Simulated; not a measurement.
# Formation energies of native defects in Li₂O

Native defects in Li₂O (Fm3̄m): an O interstitial (O_i), placed in a void with 8 neighbours; an O vacancy (V_O); a Li vacancy (V_Li); a Li interstitial (Li_i), placed in a void with 8 neighbours. All were run with HSE06. Each line is the lowest formation energy of one defect, its slope the charge, its dots the transition levels.

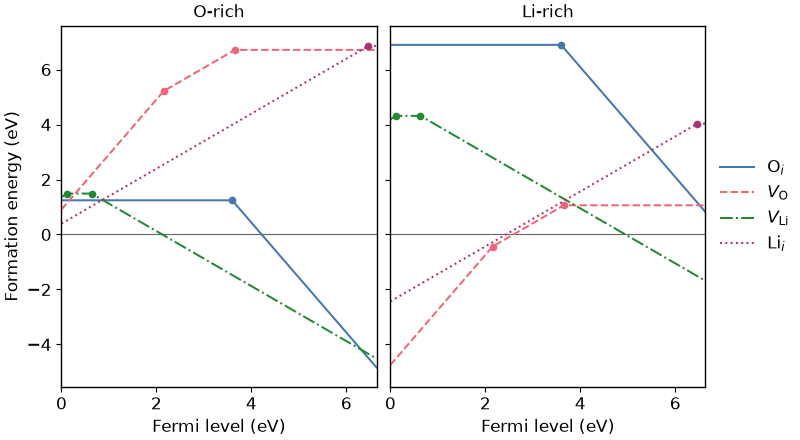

Under O-rich conditions the cheapest of these four at the valence edge is Li_i (+1, 0.39 eV) and at the conduction edge O_i (−2, −4.84 eV). The cheapest positive and the cheapest negative defect cost the same with the Fermi level 0.87 eV above the valence edge; with these defects alone it would settle close to there. Under Li-rich conditions the cheapest of these four at the valence edge is V_O (+2, −4.74 eV) and at the conduction edge V_Li (−1, −1.69 eV). The cheapest positive and the cheapest negative defect cost the same with the Fermi level 3.69 eV above the valence edge; with these defects alone it would settle close to there. Antisites weren't run.

| defect | charge states | transition levels above the valence edge (eV) |
| --- | --- | --- |
| O_i | +1 to −2 | 0/−2 at 3.60 |
| V_O | +2 to −1 | +2/+1 at 2.15 and +1/0 at 3.65 |
| V_Li | +1 to −1 | +1/0 at 0.13 and 0/−1 at 0.63 |
| Li_i | +1 to 0 | +1/0 at 6.46 |

Charged states carry finite-size corrections of up to 1.12 eV. Levels within about 0.2 eV of a band edge can't be told from shallow ones in a cell of 81 atoms. Where a line runs below zero the crystal would take up the defect until the Fermi level has moved. The gap is 6.64 eV in HSE06; for gaps this wide it too falls short as a rule. Compounds other than the host aren't considered in these limits.

Unless a measurement is named, the values are calculated.

Measured cost of this study's runs, whether or not they are used above, on shared hosts:

| run | level | formula | atoms | charge | k-mesh | cutoff | hardware | runs | wall time |
| --- | --- | --- | --- | --- | --- | --- | --- | --- | --- |
| relaxation of atoms, from a saved state | HSE06 | Li27O14 | 82 | -2 to 0 | 1×1×1 | 420 eV | 4 threads of Arm Neoverse V2 | 2 | 2 to 18 min each |
| relaxation of atoms, from a saved state | HSE06, spin-polarised | Li27O14 | 82 | -2 to +1 | 1×1×1 | 420 eV | 4 threads of Arm Neoverse V2 | 4 | 5.1 to 6.7 min each |
| SCF, from a saved state | HSE06 | Li27O14 | 82 | -2 to 0 | 1×1×1 | 420 eV | 4 threads of Arm Neoverse V2 | 4 | 41 s to 2.1 min each |
| SCF and fields at the nuclei, from a saved state | HSE06, spin-polarised | Li27O14 | 82 | -2 to +1 | 1×1×1 | 420 eV | 4 threads of Arm Neoverse V2 | 4 | 2.2 to 2.4 min each |
| SCF and bands | HSE06 | Li2O | 3 | 0 | 3×3×3 | 420 eV | 4 threads of Arm Neoverse V2 | 2 | 16 s to 3.9 min each |
| SCF, from a saved state | HSE06, spin-polarised | Li27O14 | 82 | -2 to +1 | 1×1×1 | 420 eV | 4 threads of Arm Neoverse V2 | 4 | 6.1 to 7.3 min each |
| place-levels (post-processing) | HSE06 | Li27O14 | 82 | 0 | – | – | 4 threads of Arm Neoverse V2 | 1 | 0.32 s |
| relaxation of atoms, from a saved state | HSE06, spin-polarised | Li27O13 | 80 | -1 to +1 | 1×1×1 | 420 eV | 4 threads of Arm Neoverse V1 | 2 | 2.3 to 29 min each |
| relaxation of atoms, from a saved state | HSE06 | Li27O13 | 80 | 0 to +2 | 1×1×1 | 420 eV | 4 threads of Arm Neoverse V1 | 2 | 62 s to 1.7 min each |
| SCF and fields at the nuclei, from a saved state | HSE06, spin-polarised | Li27O13 | 80 | -1 to +1 | 1×1×1 | 420 eV | 4 threads of Arm Neoverse V1 | 2 | 1.9 to 2.1 min each |
| SCF, from a saved state | HSE06 | Li27O13 | 80 | 0 to +2 | 1×1×1 | 420 eV | 4 threads of Arm Neoverse V1 | 4 | 46 s to 2.7 min each |
| SCF and bands | HSE06 | Li2O | 3 | 0 | 3×3×3 | 420 eV | 4 threads of Arm Neoverse V1 | 2 | 20 s to 4.9 min each |
| SCF, from a saved state | HSE06, spin-polarised | Li27O13 | 80 | -1 to +1 | 1×1×1 | 420 eV | 4 threads of Arm Neoverse V1 | 2 | 6.1 to 6.2 min each |
| place-levels (post-processing) | HSE06 | Li27O13 | 80 | 0 | – | – | 4 threads of Arm Neoverse V1 | 1 | 0.27 s |
| relaxation of atoms, from a saved state | HSE06 | Li53O27; Li55O27 | 80 to 82 | -1 to +1 | 1×1×1 | 420 eV | 8 threads of Arm Neoverse V2 | 4 | 25 s to 5.5 min each |
| relaxation of atoms, from a saved state | HSE06, spin-polarised | Li53O27; Li55O27 | 80 to 82 | 0 to +1 | 1×1×1 | 420 eV | 8 threads of Arm Neoverse V2 | 3 | 9 to 24 min each |
| SCF, from a saved state | HSE06 | Li53O27; Li55O27 | 80 to 82 | -1 to +1 | 1×1×1 | 420 eV | 8 threads of Arm Neoverse V2 | 8 | 23 s to 13 min each |
| SCF and fields at the nuclei, from a saved state | HSE06, spin-polarised | Li53O27; Li55O27 | 80 to 82 | 0 to +1 | 1×1×1 | 420 eV | 8 threads of Arm Neoverse V2 | 3 | 65 to 76 s each |
| SCF and bands | HSE06 | Li2O | 3 | 0 | 3×3×3 | 420 eV | 8 threads of Arm Neoverse V2 | 4 | 11 s to 2.5 min each |
| SCF, from a saved state | HSE06, spin-polarised | Li53O27; Li55O27 | 80 to 82 | 0 to +1 | 1×1×1 | 420 eV | 8 threads of Arm Neoverse V2 | 3 | 2.8 to 5 min each |
| place-levels (post-processing) | HSE06 | Li53O27; Li55O27 | 80 to 82 | 0 | – | – | 8 threads of Arm Neoverse V2 | 2 | 0.17 to 0.23 s each |

Each time is that of one step. Some steps read the files of earlier runs, which need not all be listed here.
